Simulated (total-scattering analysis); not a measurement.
# G(r) of aqueous LiBr, 0.6 mol/kg

The sample is aqueous LiBr, 0.6 mol/kg at 300 K, 906 atoms in a periodic box. The method: classical molecular dynamics, Joung-Cheatham ions (J. Phys. Chem. B 112, 9020 (2008)); SPC/E water (Berendsen, Grigera and Straatsma, J. Phys. Chem. 91, 6269 (1987)). The density is 1.03 g/cm³. All curves are averages over 12.5 ps.

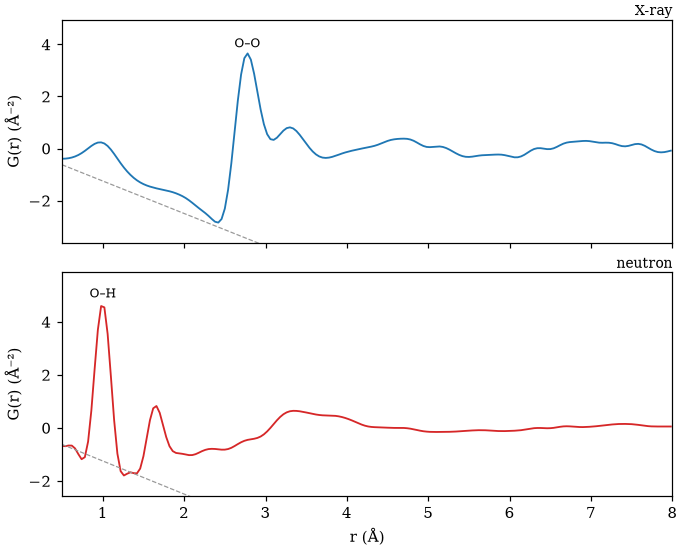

In the X-ray curve the peak at 2.78 Å comes mainly from O–O pairs. In the neutron curve the peak at 1.00 Å comes mainly from O–H pairs. X-rays bring out O–O (59 % of their weight at Q = 0, 9 % for neutrons), neutrons H–H (48 % against 4 %). Hydrogen is taken as deuterium. The dashed line is −4πρ₀r, with 0.0993 atoms per Å³, which an ideal G(r) follows below the shortest distance between atoms. The curves include the broadening of a measurement up to Q = 25 Å⁻¹ with a Lorch window.

Unless a measurement is named, the values are calculated.

Run time: 71 s on 1 thread of Arm Neoverse V2, shared host (LAMMPS, dynamics of 21800 steps in all, LiH200BrO100, 906 atoms).
